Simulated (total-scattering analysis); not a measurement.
# Heating rock-salt NaCl: what happens to the pair distribution function

512 atoms of rock-salt NaCl were heated step by step at zero pressure. The method: classical molecular dynamics, Lennard-Jones and Coulomb ion parameters for SPC/E (Joung and Cheatham, J. Phys. Chem. B 112, 9020 (2008)), full charges. On the left stands the X-ray G(r) at four temperatures, each an average over 5.2 ps, on the right the mean square displacement along one direction.

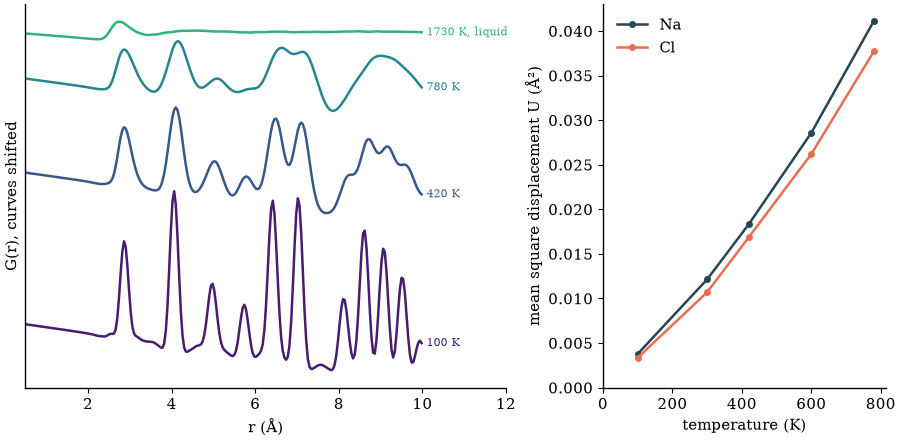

The peaks of G(r) are the distances between atoms; small ripples between them can come from the limited range of Q. Heating makes them wider and lower, since every atom swings further: U of Na grows from 0.012 Å² at 300 K to 0.041 Å² at 780 K. Over that range T rises 2.6-fold and U between 3.4-fold (Na) and 3.5-fold (Cl), more than in proportion, since the vibrations aren't quite harmonic. The motion is classical, so U goes to zero with the temperature; real atoms keep their zero-point motion. The crystal still holds at 780 K, and the run at 1730 K is liquid. A periodic crystal has no surface where melting could begin and overheats, so these runs only say that the potential's melting point lies below 1730 K.

Unless a measurement is named, the values are calculated.

Measured cost: 2.5 min on 1 thread of Intel Xeon Platinum 8259CL at 2.50GHz (Skylake/Cascade Lake), shared host (LAMMPS, dynamics of 58105 steps in all, NaCl, 512 atoms).
